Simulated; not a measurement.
**Single-point calculation of Al12Ru (part 1 of 2)**

System: Al12Ru (slab, 13 atoms in the cell).
Method: DFT PBE, scalar-relativistic, plane waves, PAW, PAW set soft_1, spin-polarised.

The structure derives from an entry of the Crystallography Open Database. Figures and captions count atoms from 1; the log counts them from 0 in places.

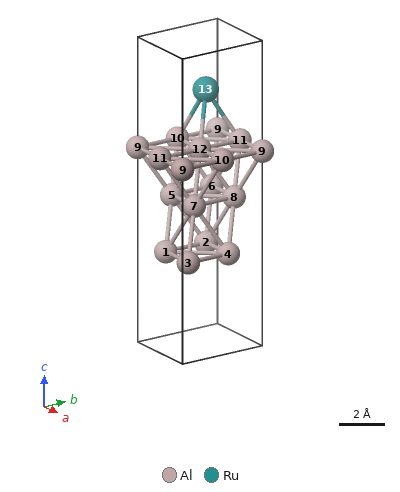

*The structure as given in the input (ball-and-stick view of the cell of the calculation, with the vacuum cut short, seen slightly off an axis; atoms are numbered from 1 in the order of the input).*

Near neighbours in the crystal (not all of them lie inside the picture): Al has 9 Al at 2.83 to 2.86 Å; Al has 12 Al at 2.83 to 2.86 Å; Al has 9 Al at 2.83 to 2.86 Å and 1 Ru at 2.95 Å; Ru has 3 Al at 2.95 Å.

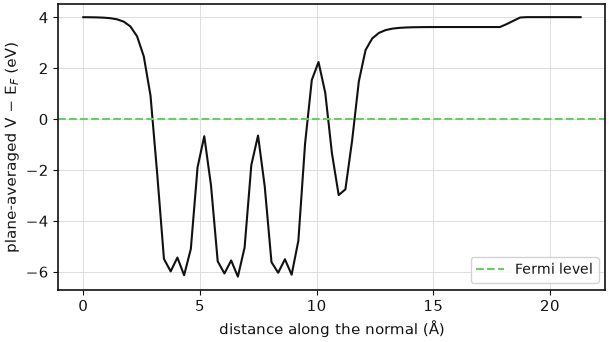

*Plane average of the electrostatic potential energy of an electron across the cell, from the Fermi level.*

The vacuum level lies 3.62 eV above the Fermi level on the upper side and 4.01 eV on the lower.

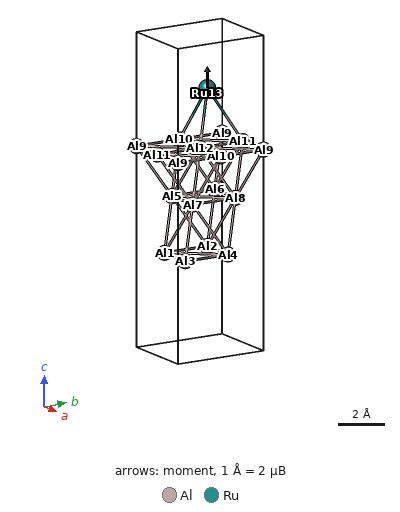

*Magnetic moments of the sites as black arrows (ball-and-stick view of the cell of the calculation, with the vacuum cut short, seen slightly off an axis; atoms are numbered from 1 in the order of the input); small moments hardly show. The run is collinear, so the axis drawn is arbitrary.*

Site moments: Ru13 (1.98 μB). They are counted near the atoms and needn't add up to the moment of the cell.

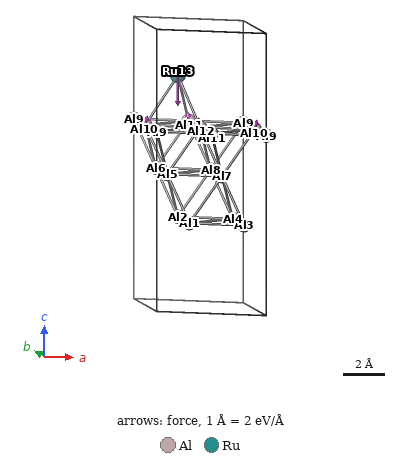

*Forces on the atoms as pink arrows (ball-and-stick view of the cell of the calculation, with the vacuum cut short, seen slightly off an axis; atoms are numbered from 1 in the order of the input); the smallest are left out.*

The largest act on Ru13 (3.10 eV/Å); Al10, Al12 (1.02 eV/Å); Al11 (0.99 eV/Å). The geometry is not a stationary point of this energy.

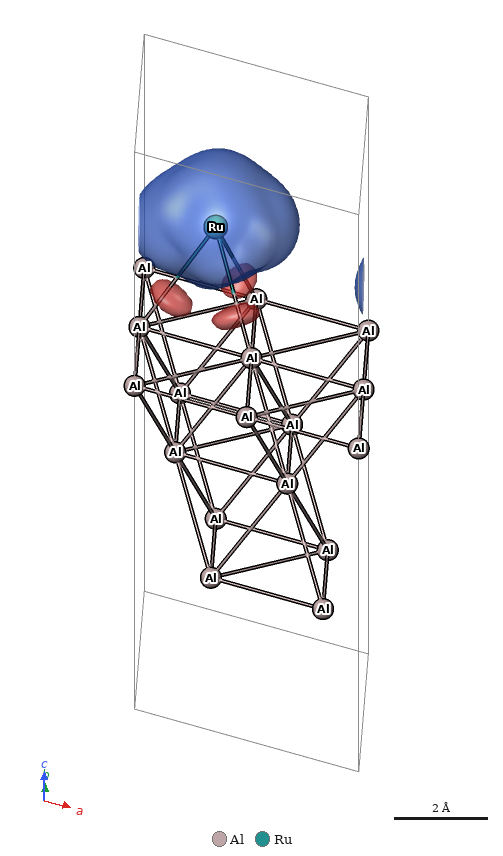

*Isosurfaces of the spin density at +0.015 (blue) and −0.015 e/Å³ (red), seen at an oblique angle. Sticks mark near contacts.*

The spin density sits on Ru: +2.0 μB in one cell of 13 atoms: a single local moment. The cell of the calculation (13 atoms) carries 2.3 μB net. The fields are those of the smooth PAW valence density.

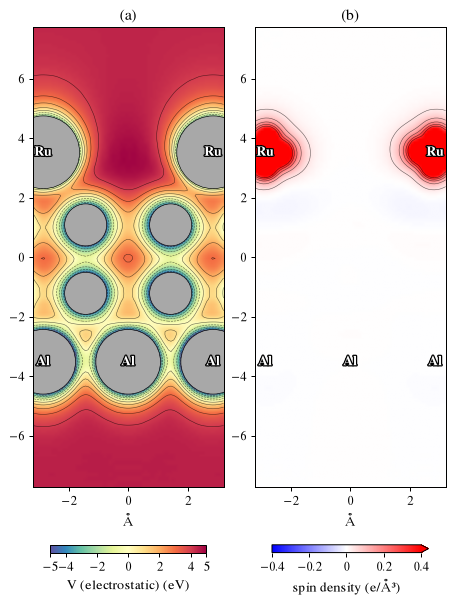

*(a) electrostatic potential (local pseudopotential plus Hartree) felt by an electron; (b) magnetisation density (up minus down) on the (100) plane of the calculation cell, a cut from vacuum to vacuum. Grey discs, where drawn, cover atomic cores.*

Atoms in the plane: Al and Ru. The spin density sits on Ru: +2.0 μB in one cell of 13 atoms: a single local moment. The cell of the calculation (13 atoms) carries 2.3 μB net.

The input and output of the run follow.

Input:
```yaml
crystal:
  lattice:
    - [5.7135165839, 0.0, 0.0]
    - [-2.8567582919, 4.9480505066, 0.0]
    - [0.0, 0.0, 21.6013781942]
  atoms:
    - { symbol: Al, position: [0.3333333333, 0.1666666667, 0.1851733701] }
    - { symbol: Al, position: [0.3333333333, 0.6666666667, 0.1851733701] }
    - { symbol: Al, position: [0.8333333333, 0.1666666667, 0.1851733701] }
    - { symbol: Al, position: [0.8333333333, 0.6666666667, 0.1851733701] }
    - { symbol: Al, position: [0.1666666667, 0.3333333333, 0.2916813822] }
    - { symbol: Al, position: [0.1666666667, 0.8333333333, 0.2916813822] }
    - { symbol: Al, position: [0.6666666667, 0.3333333333, 0.2916813822] }
    - { symbol: Al, position: [0.6666666667, 0.8333333333, 0.2916813822] }
    - { symbol: Al, position: [0.0, 0.0, 0.398186547] }
    - { symbol: Al, position: [0.0, 0.5, 0.398186547] }
    - { symbol: Al, position: [0.5, 0.0, 0.398186547] }
    - { symbol: Al, position: [0.5, 0.5, 0.398186547] }
    - { symbol: Ru, position: [0.3333333333, -0.3333333333, 0.5111423028], spin: 4.0 }
basis:
  ecutwfc: 420
kpoints:
  mp_grid: { grid: [6, 6, 1] }
hamiltonian:
  xc: pbe
  pseudopotentials: { kind: paw, paw: { folder: soft_1 } }
scf:
  occupations: { method: gaussian, width: 0.1 }
output:
  forces: true
  eigenvalues: true
  populations: true
  write_density: true
  write_potential: true
  elf: true
  volumetric_format: npy
magnetization:
  spin_polarized: true
efield:
  axis: 3
  dipole_correction: true
  ramp_width: 0.04
```

Launched with:
```bash
dft run input.yaml --threads 1 --pin off --max-ram 3072MiB --backend cpu --events-out ev --progress --plain --runs-dir out
```

The program's output:
```
Engine: dft, x86_64-unknown-linux-gnu
Pseudopotentials: kind: paw
Pseudopotential: Al, paw, valence charge 3, recommended cutoff 420 eV (normal), [file]
Pseudopotential: Ru, paw, valence charge 16, recommended cutoff 420 eV (normal), [file]
Functional definition: PBE
  parameter kappa = 0.804
  parameter beta = 0.06672455060314922
  exchange = pbe_x(kappa = kappa, mu = beta*pi^2/3)
  correlation = pbe_c(beta = beta)
Crystal: 13 atoms, lattice volume = 610.688 Å³
Basis set: ecut = 420 eV, 12013 PW (Γ), exchange–correlation on 80×80×300 points (8 copies of the dense FFT grid, shifted against one another)
Bands: 41, of which v1, the nominal top of the filled ones, is band 26 counted from 1 (25 counted from 0)
Symmetry: 6 space group operations
k-points: 7 of 36 (time reversal used)
Non-local potential: Al, projectors of the file, l = 0: 2, l = 1: 2, l = 2: 1
Non-local potential: Ru, projectors of the file, l = 0: 3, l = 1: 2, l = 2: 2, l = 3: 1
PAW form: soft (Blöchl's): semilocal exchange-correlation on the pseudo side does not see the compensation charge
PAW one-centre angular grid: Al, 110 points (default); XC on 64 Gauss nodes
PAW one-centre angular grid: Ru, 590 points (default); XC on 64 Gauss nodes
Initial density: superposition of atomic densities (neutral atoms: chi_scale 0, normalization atom)
Starting moments: Σ|m| = 4 μB on 1 of 13 sites
Initial wavefunctions: pseudopotential atomic-orbital guess
Functional: x = pbe(κ = 0.804, μ = 0.2195149727645171), c = pbe(β = 0.06672455060314922)
SCF iter   1: F=—  HF=-12324.534436 eV  |F-HF|=—  |Δ(HF+E_count)|=         —  Δρ=1.63e-2 (↑1.19e-2 ↓1.63e-2)  dr2=3.81e1  dr2_m=1.42e-1  M=3.531 μB ∫|m|=3.767 μB  β_m=1.00  ethr=3.10e-3  p=0.000 e·Å  D=1.70e-7 V/Å  ΔV_dip=-0.00 eV  dr2_dipole=5.02e0  V_vac-E_F(+/−)=6.26/6.26 eV  ⟨swp⟩=10.4  Hψ=3352  notcnv=0  defer=1
Mixer restart at iter 1: flushing history
efield: sawtooth ramp at fractional position 0.8282 (placed from the atoms, in the widest stretch of the axis that holds none; the zero of the levels goes with the place), width 0.0400; the density the first Hamiltonian is built on has a dipole p = 0.000 e·Å; the dipole correction subtracts the counter field D = 1.70e-7 V/Å, which shifts the + side's vacuum level by -0.00 eV against the − side's; the planar-averaged density in the ramp window peaks in size at 4.7e-7 e/Å³
preconditioner: auto → LDOS  [metal: Δε(μ)=0.014 eV  Ē_g=5.992 eV  σ=0.100 eV  W_gap=0.08  n_scr=66 (ndim 8)  ℏωp=10.0 eV  f_vac=0.481  D(μ)=11.05/eV (n_scr^D=66)]
spin=Collinear: LDOS preconditioning applied to the charge; magnetization (m = ρ↑ − ρ↓) channel mixes plain (no charge-response kernel on spin).
SCF iter   2: F=—  HF=-12323.286110 eV  |F-HF|=—  |Δ(HF+E_count)|=    1.25e0  Δρ=9.65e-3 (↑9.65e-3 ↓8.47e-3)  dr2=1.84e1  dr2_m=4.56e-2  M=3.072 μB ∫|m|=3.471 μB  β_m=0.55  ethr=3.10e-3  p=0.012 e·Å  D=3.54e-3 V/Å  ΔV_dip=-0.08 eV  dr2_dipole=2.45e0  V_vac-E_F(+/−)=5.62/5.69 eV  ⟨swp⟩=2.4  Hψ=917  notcnv=0  defer=76
density mixer auto → msr1: a metal under ldos (density of states about μ 1.16 of a free-electron gas's, 66 screened modes)
SCF iter   3: F=—  HF=-12321.517279 eV  |F-HF|=—  |Δ(HF+E_count)|=    1.77e0  Δρ=6.70e-3 (↑6.06e-3 ↓6.70e-3)  dr2=1.31e-1  dr2_m=1.97e-1  M=2.407 μB ∫|m|=3.008 μB  β_m=0.67  ethr=3.10e-3  p=0.085 e·Å  D=2.52e-2 V/Å  ΔV_dip=-0.54 eV  dr2_dipole=3.92e-5  V_vac-E_F(+/−)=3.80/4.35 eV  ⟨swp⟩=4.5  Hψ=1386  notcnv=0  defer=81
SCF iter   4: F=—  HF=-12321.803452 eV  |F-HF|=—  |Δ(HF+E_count)|=   2.86e-1  Δρ=5.29e-3 (↑2.11e-3 ↓5.29e-3)  dr2=2.28e-1  dr2_m=7.30e-2  M=2.264 μB ∫|m|=2.772 μB  β_m=0.67  ethr=2.52e-4  p=0.069 e·Å  D=2.04e-2 V/Å  ΔV_dip=-0.44 eV  dr2_dipole=5.25e-2  V_vac-E_F(+/−)=3.78/4.22 eV  ⟨swp⟩=3.5  Hψ=1270  notcnv=0  defer=72
SCF iter   5: F=—  HF=-12321.833383 eV  |F-HF|=—  |Δ(HF+E_count)|=   2.99e-2  Δρ=1.47e-3 (↑4.53e-4 ↓1.47e-3)  dr2=3.59e-2  dr2_m=3.62e-3  M=2.300 μB ∫|m|=2.760 μB  β_m=0.74  ethr=2.52e-4  p=0.061 e·Å  D=1.81e-2 V/Å  ΔV_dip=-0.39 eV  dr2_dipole=6.90e-3  V_vac-E_F(+/−)=3.74/4.13 eV  ⟨swp⟩=2.0  Hψ=1064  notcnv=0  defer=71
SCF iter   6: F=—  HF=-12321.837700 eV  |F-HF|=—  |Δ(HF+E_count)|=   4.32e-3  Δρ=6.32e-4 (↑2.68e-4 ↓6.32e-4)  dr2=3.03e-3  dr2_m=6.85e-4  M=2.309 μB ∫|m|=2.780 μB  β_m=0.80  ethr=6.90e-5  p=0.060 e·Å  D=1.77e-2 V/Å  ΔV_dip=-0.38 eV  dr2_dipole=1.66e-5  V_vac-E_F(+/−)=3.66/4.04 eV  ⟨swp⟩=2.4  Hψ=809  notcnv=0  defer=67
SCF iter   7: F=—  HF=-12321.839253 eV  |F-HF|=—  |Δ(HF+E_count)|=   1.55e-3  Δρ=4.72e-4 (↑1.32e-4 ↓4.72e-4)  dr2=5.87e-4  dr2_m=3.93e-4  M=2.308 μB ∫|m|=2.796 μB  β_m=0.90  ethr=5.82e-6  p=0.063 e·Å  D=1.88e-2 V/Å  ΔV_dip=-0.41 eV  dr2_dipole=3.43e-5  V_vac-E_F(+/−)=3.61/4.02 eV  ⟨swp⟩=2.9  Hψ=1083  notcnv=0  defer=67
SCF iter   8: F=—  HF=-12321.840381 eV  |F-HF|=—  |Δ(HF+E_count)|=   1.13e-3  Δρ=3.82e-4 (↑6.01e-5 ↓3.82e-4)  dr2=2.79e-4  dr2_m=2.54e-4  M=2.309 μB ∫|m|=2.807 μB  β_m=0.95  ethr=1.13e-6  p=0.063 e·Å  D=1.87e-2 V/Å  ΔV_dip=-0.40 eV  dr2_dipole=1.98e-6  V_vac-E_F(+/−)=3.61/4.01 eV  ⟨swp⟩=2.4  Hψ=986  notcnv=0  defer=67
SCF iter   9: F=—  HF=-12321.841372 eV  |F-HF|=—  |Δ(HF+E_count)|=   9.92e-4  Δρ=2.39e-4 (↑4.14e-5 ↓2.39e-4)  dr2=1.50e-4  dr2_m=1.02e-4  M=2.310 μB ∫|m|=2.816 μB  β_m=0.97  ethr=5.37e-7  p=0.064 e·Å  D=1.90e-2 V/Å  ΔV_dip=-0.41 eV  dr2_dipole=7.41e-6  V_vac-E_F(+/−)=3.60/4.01 eV  ⟨swp⟩=3.0  Hψ=1004  notcnv=0  defer=67
SCF iter  10: F=—  HF=-12321.841831 eV  |F-HF|=—  |Δ(HF+E_count)|=   4.59e-4  Δρ=1.04e-4 (↑5.13e-5 ↓1.04e-4)  dr2=4.55e-5  dr2_m=2.72e-5  M=2.306 μB ∫|m|=2.816 μB  β_m=0.99  ethr=2.88e-7  p=0.065 e·Å  D=1.92e-2 V/Å  ΔV_dip=-0.41 eV  dr2_dipole=7.33e-6  V_vac-E_F(+/−)=3.59/4.01 eV  ⟨swp⟩=3.1  Hψ=1131  notcnv=0  defer=67
SCF iter  11: F=—  HF=-12321.841861 eV  |F-HF|=—  |Δ(HF+E_count)|=   2.91e-5  Δρ=4.67e-5 (↑2.11e-5 ↓4.67e-5)  dr2=9.53e-6  dr2_m=4.88e-6  M=2.304 μB ∫|m|=2.811 μB  β_m=0.99  ethr=8.75e-8  p=0.064 e·Å  D=1.91e-2 V/Å  ΔV_dip=-0.41 eV  dr2_dipole=7.37e-7  V_vac-E_F(+/−)=3.60/4.01 eV  ⟨swp⟩=2.2  Hψ=972  notcnv=0  defer=67
SCF iter  12: F=—  HF=-12321.841874 eV  |F-HF|=—  |Δ(HF+E_count)|=   1.34e-5  Δρ=1.64e-5 (↑8.12e-6 ↓1.64e-5)  dr2=2.26e-6  dr2_m=6.58e-7  M=2.304 μB ∫|m|=2.810 μB  β_m=1.00  ethr=1.83e-8  p=0.065 e·Å  D=1.91e-2 V/Å  ΔV_dip=-0.41 eV  dr2_dipole=9.29e-8  V_vac-E_F(+/−)=3.60/4.01 eV  ⟨swp⟩=2.9  Hψ=1021  notcnv=0  defer=67
SCF iter  13: F=—  HF=-12321.841875 eV  |F-HF|=—  |Δ(HF+E_count)|=   1.22e-6  Δρ=1.08e-5 (↑3.58e-6 ↓1.08e-5)  dr2=4.69e-7  dr2_m=2.11e-7  M=2.303 μB ∫|m|=2.809 μB  β_m=1.00  ethr=4.35e-9  p=0.065 e·Å  D=1.92e-2 V/Å  ΔV_dip=-0.41 eV  dr2_dipole=6.43e-8  V_vac-E_F(+/−)=3.60/4.01 eV  ⟨swp⟩=3.0  Hψ=1055  notcnv=0  defer=67
SCF iter  14: F=—  HF=-12321.841876 eV  |F-HF|=—  |Δ(HF+E_count)|=   7.29e-7  Δρ=4.89e-6 (↑1.28e-6 ↓4.89e-6)  dr2=1.45e-7  dr2_m=3.85e-8  M=2.303 μB ∫|m|=2.809 μB  β_m=1.00  ethr=9.02e-10  p=0.065 e·Å  D=1.91e-2 V/Å  ΔV_dip=-0.41 eV  dr2_dipole=2.91e-8  V_vac-E_F(+/−)=3.60/4.01 eV  ⟨swp⟩=3.1  Hψ=1070  notcnv=0  defer=67
SCF iter  15: F=—  HF=-12321.841876 eV  |F-HF|=—  |Δ(HF+E_count)|=   8.00e-8  Δρ=2.48e-6 (↑7.19e-7 ↓2.48e-6)  dr2=3.25e-8  dr2_m=9.01e-9  M=2.303 μB ∫|m|=2.809 μB  β_m=0.93  ethr=2.79e-10  p=0.065 e·Å  D=1.92e-2 V/Å  ΔV_dip=-0.41 eV  dr2_dipole=6.13e-9  V_vac-E_F(+/−)=3.60/4.01 eV  ⟨swp⟩=2.0  Hψ=940  notcnv=0  defer=67
SCF iter  16: F=-12321.841876 eV  HF=-12321.841876 eV  |F-HF|=6.05e-9  |Δ(HF+E_count)|=   3.05e-8  Δρ=4.42e-7 (↑4.04e-7 ↓4.42e-7)  dr2=7.17e-9  dr2_m=2.15e-10  M=2.303 μB ∫|m|=2.809 μB  ethr=6.25e-11  p=0.065 e·Å  D=1.92e-2 V/Å  ΔV_dip=-0.41 eV  dr2_dipole=4.69e-10  V_vac-E_F(+/−)=3.60/4.01 eV  ⟨swp⟩=33.4  Hψ=5856  notcnv=0
SCF 1 converged in 16 iterations: F = -12321.841876 eV  dr2 = 7.17e-9
  greatest PAW one-centre occupation: 0.999 electrons in one spin orbital (limit 2), on the Ru atom at site 12 (counted from 0), in its partial waves of l = 0
Symmetry: 2 space group operations
k-points: 13 of 36 (time reversal used)
Initial density: read from a saved state, or passed on in memory by an earlier SCF of this step, an earlier step, the calling program or the single point that the run made first
Starting moments: Σ|m| = 4 μB on 1 of 13 sites; this step starts from the density that it was given
Initial wavefunctions: those read from a saved state, or passed on in memory by an earlier step or the calling program
iter 1 solved again at ethr=1.38e-11 eV; its pass at ethr=1.92e-6 eV (dr2=7.17e-9 eV) is discarded
```

Run time: the PBE single point behind this (13 atoms in its input) took 8.5 min (wall time) on one thread of Intel Xeon Platinum 8488C (Sapphire Rapids), with a peak memory of 1.6 GiB. The host was shared, so the time is rough. The program was a development build.
